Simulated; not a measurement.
# Bi2Te2PbS2 (R-3m): band gap by G0W0 on HSE06, part 2 of 2

How far does one-shot GW move the HSE06 gap of Bi2Te2PbS2 (R-3m)?

HSE06, then G0W0 on it, plane waves, PAW. Known limits of the many-body steps: finite bands, screening cutoff and k mesh; no spin-orbit coupling in G0W0.

So far. Step 2 (HSE06 levels on the mesh and at listed points): Over mesh and listed points the gap is 0.732 eV, direct, at k = (0.500, 0.500, 0.500).

In doubt: masses and optical values from hybrid runs of this build are listed as unsure (step 3), which bears on the screening that GW takes from such a start.

### Step 3. G0W0 on the 4×4×4 mesh

G0W0 replaces the xc potential by a self-energy built once from the orbitals of the start. Levels are corrected in the window of bands that the input names, at points of the mesh.

This step: G0W0 on HSE06, plane waves, PAW.

Contents of input.yaml:

```yaml
crystal:
  lattice:
    - [2.13505, 1.2326716922, 13.4709566667]
    - [-2.13505, 1.2326716922, 13.4709566667]
    - [0.0, -2.4653433845, 13.4709566667]
  atoms:
    - { symbol: Bi, position: [0.58139, 0.58139, 0.58139] }
    - { symbol: Bi, position: [0.41861, 0.41861, 0.41861] }
    - { symbol: Te, position: [0.87066, 0.87066, 0.87066] }
    - { symbol: Te, position: [0.12934, 0.12934, 0.12934] }
    - { symbol: Pb, position: [0.0, 0.0, 0.0] }
    - { symbol: S, position: [0.29134, 0.29134, 0.29134] }
    - { symbol: S, position: [0.70866, 0.70866, 0.70866] }
kpoints:
  mp_grid: { grid: [4, 4, 4] }
hamiltonian:
  xc: hse06
scf:
  occupations: { method: fixed }
gw:
  n_empty_bands: 1265
  ecut_chi: 190.0
  qp_bands: [v2, c2]
  qp_kpoints: band_edges
  screening: { model: contour_deformation }
```

Launch:

```bash
$ dft run input.yaml --threads 3 --pin off --max-ram 64512MiB --backend cuda --events-out ev --progress --plain --runs-dir out --devices 1 --max-vram 24GiB  # rebuilt from the run's record
```

Numbers of over 12 decimals in the logs are rounded to 6 here.

Log:

```text
GPUs: using 1 of 1 available (devices: 1).
[...]
GPU FFT provider: cuFFT
GPU libraries: cuBLAS 13.8.2, cuFFT 12.4.0, cuSOLVER 12.3.4
Crystal: 7 atoms, lattice volume = 212.718 Å³
Basis set: ecut = 420 eV, 4143 PW (Γ)
Bands: 53, of which v1, the nominal top of the filled ones, is band 44 counted from 1 (43 counted from 0)
Symmetry: 12 space group operations
[...]
k-points: 13 of 64
[...]
GPU buffer pool allocated for 884736 grid points (all kernels)
[...]
SCF iter   1: F=—  HF=-52466.093039 eV  |F-HF|=—  |Δ(HF+E_count)|=         —  Δρ=1.01e-3  dr2=3.07e-3  ethr=1.77e-3  ⟨swp⟩=8.7  Hψ=2932  notcnv=0
[...]
SCF iter   6: F=-52466.097700 eV  HF=-52466.097698 eV  |F-HF|=2.44e-6  |Δ(HF+E_count)|=   1.97e-5  Δρ=3.17e-5  dr2=1.61e-6  ethr=1.03e-7  ⟨swp⟩=3.0  Hψ=1576  notcnv=0
SCF 1 stopped early in 6 iterations: F = -52466.097700 eV  dr2 = 1.61e-6
[...]
GPU FFT provider: cuFFT
GPU libraries: cuBLAS 13.8.2, cuFFT 12.4.0, cuSOLVER 12.3.4
[...]
GPU buffer pool allocated for 884736 grid points (all kernels)
[...]
Frozen-core exchange: fock
SCF iter   1: F=—  HF=-52486.935324 eV  |F-HF|=—  |Δ(HF+E_count)|=         —  Δρ=4.80e-3  dr2=5.81e-2  ethr=1.82e-8  ⟨swp⟩=11.8  Hψ=4919  notcnv=0
[...]
SCF iter   8: F=-52486.937932 eV  HF=-52486.937933 eV  |F-HF|=1.19e-6  |Δ(HF+E_count)|=   1.05e-5  Δρ=2.41e-5  dr2=6.05e-6  ethr=1.82e-8  ⟨swp⟩=4.0  Hψ=1860  notcnv=0
SCF 2 stopped early in 8 iterations: F = -52486.937932 eV  dr2 = 6.05e-6
hybrid outer 1: dexx = +2.072e-2 eV, tail = 1.36e-4 eV
GPU FFT provider: cuFFT
GPU libraries: cuBLAS 13.8.2, cuFFT 12.4.0, cuSOLVER 12.3.4
GPU buffer pool allocated for 884736 grid points (all kernels)
[...]
Frozen-core exchange: fock
SCF iter   1: F=—  HF=-52486.937491 eV  |F-HF|=—  |Δ(HF+E_count)|=         —  Δρ=3.13e-5  dr2=8.30e-6  ethr=7.70e-7  ⟨swp⟩=2.4  Hψ=1527  notcnv=0
[...]
SCF iter   4: F=-52486.937493 eV  HF=-52486.937493 eV  |F-HF|=1.75e-9  |Δ(HF+E_count)|=   1.12e-8  Δρ=2.32e-6  dr2=7.37e-9  ethr=1.13e-10  ⟨swp⟩=3.1  Hψ=1622  notcnv=0
SCF 3 converged in 4 iterations: F = -52486.937493 eV  dr2 = 7.37e-9
[...]
NSCF: frozen V_eff on 13 k-points
Exchange-term sweep: 0 of 13 (spin, k) points
Exchange-term sweep: 1 of 13 (spin, k) points
Exchange-term sweep: 2 of 13 (spin, k) points
Exchange-term sweep: 3 of 13 (spin, k) points
Exchange-term sweep: 4 of 13 (spin, k) points
Exchange-term sweep: 5 of 13 (spin, k) points
Exchange-term sweep: 6 of 13 (spin, k) points
Exchange-term sweep: 7 of 13 (spin, k) points
Exchange-term sweep: 8 of 13 (spin, k) points
Exchange-term sweep: 9 of 13 (spin, k) points
Exchange-term sweep: 10 of 13 (spin, k) points
Exchange-term sweep: 11 of 13 (spin, k) points
Exchange-term sweep: 12 of 13 (spin, k) points
Exchange-term sweep: 13 of 13 (spin, k) points
G₀W₀ screening: q 1/13
[... further progress lines ...]
[...]
Free energy (F): -52486.937493 eV
Frozen-core exchange: fock
[...]
Internal energy: -52486.937493 eV  (E = F + TS)
E sigma→0 (E₀):  -52486.937493 eV
Fermi energy:    8.092093 eV
[...]
--- Band table (eV; the first three rows and the last of 13) ---
  k-point 0: bands = [... 40 lower, 7.0562, 7.0562, 7.1702, 7.6967, 9.2525, 9.8118, 10.1096, 10.1096]
  k-point 1: bands = [... 40 lower, 6.4976, 6.7241, 7.1222, 7.4715, 9.8203, 10.1768, 10.5549, 11.1567]
  k-point 2: bands = [... 40 lower, 6.2834, 6.3411, 6.5543, 7.1933, 9.8516, 10.3819, 10.6147, 10.9216]
  k-point 12: bands = [... 40 lower, 6.8636, 7.1076, 7.1076, 8.0921, 8.8240, 9.8786, 9.8786, 10.0726]
  guard bands above this table: 5 of the run's 53 bands. The solve was not asked for them (output.publish_guard_bands: true or output.eigenvalues: true publishes all)
--- G₀W₀: contour deformation, 8 samples at zero and on the imaginary axis and 1 off it, 64 q-points, 1265 empty bands' worth ---
  eigenvalues of the whole cell's RPA ε∞ on this k-mesh (on a slab, of 1 + 4πα/V) = 13.6099, 14.4340, 14.4340; static W/v taken at q = 0 is 0.050986
  bands read: the sum over 1309 bands ends inside a degenerate multiplet in 2 slots, whose members it reads at an even weight; the widest, k=0: bands 1309 to 1310 (counted from 1) at 1/2 each
  gw.qp_kpoints: band_edges: 8 of 13 stored k-points solved, in 1 pass; an edge of the gap read off the rows below is read off those points alone
    valence top: of the k-points left out ik 10 came nearest to being solved in a further pass, in band 44 (counted from 1, as in the quasiparticle table): it holds the edge there only if its correction is more favourable than any solved in that band by at least 0.457 eV; those differ by 0.064 eV
    conduction bottom: of the k-points left out ik 10 came nearest to being solved in a further pass, in band 45 (counted from 1, as in the quasiparticle table): it holds the edge there only if its correction is more favourable than any solved in that band by at least 0.839 eV; those differ by 0.023 eV
    ik  band        ε_KS         Σx   Σc(E_QP)       V_xc       Z   E_QP_lin       E_QP  E_QP is
     0    43      7.1702   -16.6518     0.6555   -15.7242  0.7725     6.9000     6.8981  root
     0    44      7.6967   -14.4630     0.1872   -13.9685  0.7778     7.3878     7.3893  root
     0    45      9.2525    -9.5447    -3.2283   -12.5527  0.7869     9.0328     9.0321  root
     0    46      9.8118    -9.6947    -3.5440   -13.0219  0.7957     9.5925     9.5949  root
     1    43      7.1222   -15.7700     0.8277   -14.6819  0.7660     6.8608     6.8617  root
     1    44      7.4715   -15.7795     0.6137   -14.8969  0.7707     7.2017     7.2026  root
     1    45      9.8203    -9.7208    -3.3692   -12.8855  0.7865     9.6163     9.6158  root
     1    46     10.1768    -9.4258    -3.4694   -12.6903  0.7830     9.9725     9.9719  root
     2    43      6.5543   -14.9166     0.8784   -13.7800  0.7681     6.2988     6.2961  root
     2    44      7.1933   -16.0651     0.6360   -15.1579  0.7713     6.9217     6.9222  root
     2    45      9.8516    -8.8605    -3.3662   -12.0061  0.7917     9.6315     9.6310  root
     2    46     10.3819    -8.8503    -3.4684   -12.1178  0.7923    10.1780    10.1810  root
     6    43      6.6842   -16.3473     1.3615   -14.7843  0.7575     6.4823     6.4828  root
     6    44      7.4604   -15.8430     0.5057   -15.0539  0.7752     7.1767     7.1769  root
     6    45      9.4068    -8.8648    -3.2520   -11.9061  0.7990     9.1963     9.1960  root
     6    46     10.4117    -9.1605    -3.4821   -12.4697  0.7883    10.2392    10.2388  root
     7    43      7.0847   -15.7020     1.0111   -14.4251  0.7680     6.8182     6.8190  root
     7    44      7.8979   -14.8419     0.0410   -14.4896  0.7808     7.5862     7.5867  root
     7    45      9.0339    -9.5228    -3.1007   -12.3985  0.7939     8.8092     8.8088  root
     7    46      9.9588    -9.3809    -3.4215   -12.6382  0.7866     9.7948     9.7946  root
     8    43      6.8642   -16.1192     1.2244   -14.6714  0.7614     6.6402     6.6407  root
     8    44      7.7067   -16.0972     0.5406   -15.2785  0.7741     7.4283     7.4286  root
     8    45      9.5698    -9.2433    -3.3414   -12.3770  0.7944     9.3624     9.3621  root
     8    46     10.4593    -9.5295    -3.5262   -12.8850  0.7846    10.2890    10.2887  root
    11    43      7.2547   -16.4266     0.9561   -15.2346  0.7662     7.0184     7.0188  root
    11    44      7.3439   -16.4640     0.7947   -15.4169  0.7697     7.0911     7.0913  root
    11    45     10.0825    -8.8071    -3.4574   -12.0562  0.7934     9.8745     9.8743  root
    11    46     10.3455    -9.2657    -3.5136   -12.5863  0.7908    10.1528    10.1525  root
    12    43      7.1076   -15.7619     1.0171   -14.4800  0.7680     6.8420     6.8427  root
    12    44      8.0921   -15.4367     0.0466   -15.0740  0.7821     7.7762     7.7760  root
    12    45      8.8240    -9.0306    -3.1179   -11.9215  0.8009     8.5970     8.5968  root
    12    46      9.8786    -9.3381    -3.3919   -12.5681  0.7884     9.7169     9.7166  root
```

Elapsed: 6.9 min, on 1 × NVIDIA H100 80GB HBM3 (shared by 3 runs) with 3 threads of AMD EPYC 7R13 (Zen 3), shared host; peak memory 6.9 GiB.

Numbers from this step:

```
bands summed                                    : 1309
RPA ε∞ on this mesh (eigenvalues)               : 13.61, 14.43, 14.43
plane waves in the screening matrix             : 1273
q-points in the mesh                            : 64
G0W0 gap over the corrected points              : 0.8208 eV
k of the valence top                            : -0.5, -0.5, -0.5
k of the conduction bottom                      : -0.5, -0.5, -0.5
starting gap on the mesh                        : 0.7319 eV
Z at the valence top                            : 0.7821
Z at the conduction bottom                      : 0.8009
least direct G0W0 gap over the corrected points : 0.8208 eV
```

Over 8 of 13 irreducible mesh points the G0W0 gap is 0.821 eV, direct, at k = (-0.500, -0.500, -0.500). The HSE06 gap of this run on the mesh is 0.732 eV. The two states that bound the G0W0 gap lie that far apart at the start, so the correction of the gap is 0.821 − 0.732 = +0.089 eV.

Labels follow the order of the start: v1 is the top filled band, c1 the lowest empty one; levels that stay degenerate share a row, the window can cut a multiplet, doubted levels are not marked in this list, bands outside the window were not corrected, and the list may be a part of the corrected levels. The levels before and after the correction (eV, zero at the valence-band top of each column):

```
       conduction bottom  valence top
HSE06               0.73         0.00
 G0W0               0.82         0.00
```

```
                     level  occupation  energy (eV)
HSE06  (-0.5 -0.5 -0.5) v2           2       -0.984
HSE06  (-0.5 -0.5 -0.5) v1           2        0.000
HSE06  (-0.5 -0.5 -0.5) c1           0        0.732
HSE06  (-0.5 -0.5 -0.5) c2           0        1.787
 G0W0  (-0.5 -0.5 -0.5) v2           2       -0.933
 G0W0  (-0.5 -0.5 -0.5) v1           2        0.000
 G0W0  (-0.5 -0.5 -0.5) c1           0        0.821
 G0W0  (-0.5 -0.5 -0.5) c2           0        1.941
```

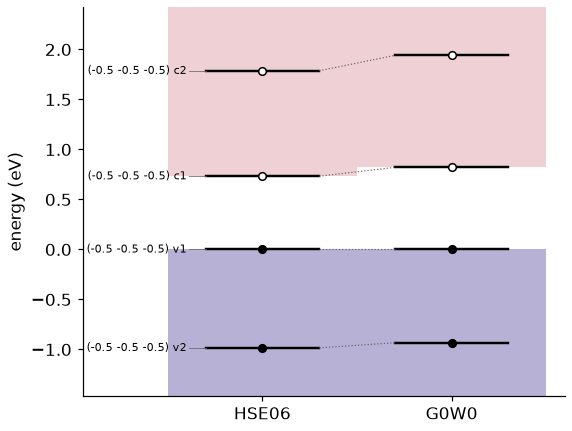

Levels before and after the correction. Shaded: valence and conduction bands. Filled marks are occupied levels, open marks empty ones.

The parts of the quasiparticle energy for the two states that bound the G0W0 gap, in eV on the run's own scale (QP = start + Σx + Σc − Vxc, with Σc at the quasiparticle energy):

```
             edge                         k  band  start       Σx      Σc      Vxc      Z     QP
      valence top  (-0.500, -0.500, -0.500)    44  8.092  −15.437   0.047  −15.074  0.782  7.776
conduction bottom  (-0.500, -0.500, -0.500)    45  8.824   −9.031  −3.118  −11.921  0.801  8.597
```

For a hybrid start, Vxc holds its share of exact exchange.

### Step 4. The runs together

Each gap is the least one over the points named; times are wall times on shared hosts, not benchmarks. A G0W0 time includes the run's own self-consistent start. Runs with listed points see these and the mesh alone, so an edge that moves elsewhere is missed. Symmetry makes (0.500, 0.500, 0.500) and (-0.500, -0.500, -0.500) one point.

```
     level   mesh       files, cutoff  bands summed, screening                           points  gap (eV)               valence top         conduction bottom  least direct gap (eV)     time
     HSE06  4×4×4  soft_2 PAW, 420 eV                        -           mesh and listed points     0.732     (0.500, 0.500, 0.500)     (0.500, 0.500, 0.500)                  0.732     76 s
G0W0@HSE06  4×4×4  soft_2 PAW, 420 eV             1309, 190 eV  8 of 13 irreducible mesh points     0.821  (-0.500, -0.500, -0.500)  (-0.500, -0.500, -0.500)                  0.821  6.9 min
```

### Step 5. Summary of results

* HSE06 gap over mesh and listed points: 0.732 eV, direct, at k = (0.500, 0.500, 0.500)
* G0W0@HSE06 gap over 8 of 13 irreducible mesh points: 0.821 eV, direct, at k = (-0.500, -0.500, -0.500)
* GW settings: 4×4×4 mesh, 1265 empty bands, screening to 190 eV
* known limits: finite bands, screening cutoff and k mesh; no spin-orbit coupling in G0W0

**Reading.** Over 8 of 13 irreducible mesh points the G0W0 gap is 0.821 eV, direct, at k = (-0.500, -0.500, -0.500). The HSE06 gap of this run on the mesh is 0.732 eV. The two states that bound the G0W0 gap lie that far apart at the start, so the correction of the gap is 0.821 − 0.732 = +0.089 eV. The valence state moves by 7.776 − 8.092 = −0.316 eV and the conduction state by 8.597 − 8.824 = −0.227 eV, on the run's own scale; how far single levels stand from their limit in bands is not shown. Both edges that HSE06 shows over mesh and listed points lie at k points where levels were corrected. Levels at other points were not corrected, so a lower G0W0 gap elsewhere in the zone is not ruled out. No second run with other bands and screening cutoff is shown, so the distance to the basis limit is not known. On another start, G0W0@PBE runs of this series (4×4×4 mesh, soft_2 PAW; not shown as steps) give 0.485 eV with 251 bands and 57 eV, 0.584 eV with 631 bands and 114 eV and 0.635 eV with 1309 bands and 190 eV. The program doubts an edge level of G0W0@PBE with 631 bands (4×4×4, soft_2 PAW). G0W0 on other starts in this series, not shown as steps and not all at these settings: 0.635 eV on PBE (4×4×4, soft_2 PAW, 1309 bands, 190 eV). Two runs of this series at another level, not shown as steps, test spin-orbit coupling. PBE+SOC against PBE: 0.331 − 0.335 = −0.004 eV, with the same mesh, set of files (read in its fully relativistic form for the spin-orbit run) and cutoff, and both edges at the same k points. The spin-orbit run sees mesh and listed points alone, so its gap is an upper bound: the coupling can move an edge off these points, and the change over the zone, its sign included where it is small, is not known. What spin-orbit coupling does to the G0W0 levels was not computed, so no sum with the G0W0 gap is formed. The G0W0 runs are scalar-relativistic. No pair of G0W0 runs that differ in the mesh alone is shown (4×4×4 is a supercell whose nearest images lie 17 Å apart), so the error from the mesh is not known here. G0W0 is shown with one set of atomic data (soft_2 PAW), so the error from the files is not known here.

[Paths, hosts, dates, memory and timing lines, banners, echoed tables and standing remarks are left out of the program output.]

[Logs are printed without paths, hosts, clocks, repeated set-up lines and the standing remarks that a program may print on its own settings, such as how far it seeks lower states.]

[Runs of the session that timed out or met a known fault of the program may be left out.]

[Cells called generated may have been cut or substituted from an entry of the Crystallography Open Database or the Materials Project.]

[Hosts, paths, dates, database ids (printed as entryN), source tags and the programs' standing remarks are cut or masked in the printed files.]

[Where an RPA ε∞ is given, it is that of the G0W0 mesh and is not shown converged in it. Names of k-points follow the symmetry that the program found, which can be lower than the space group named. Band edges on a path are those of the sampled points; other points can move an edge, and change direct to indirect where valleys lie close.]

[Hybrid gaps are those of their k-mesh and are not shown converged in it.]
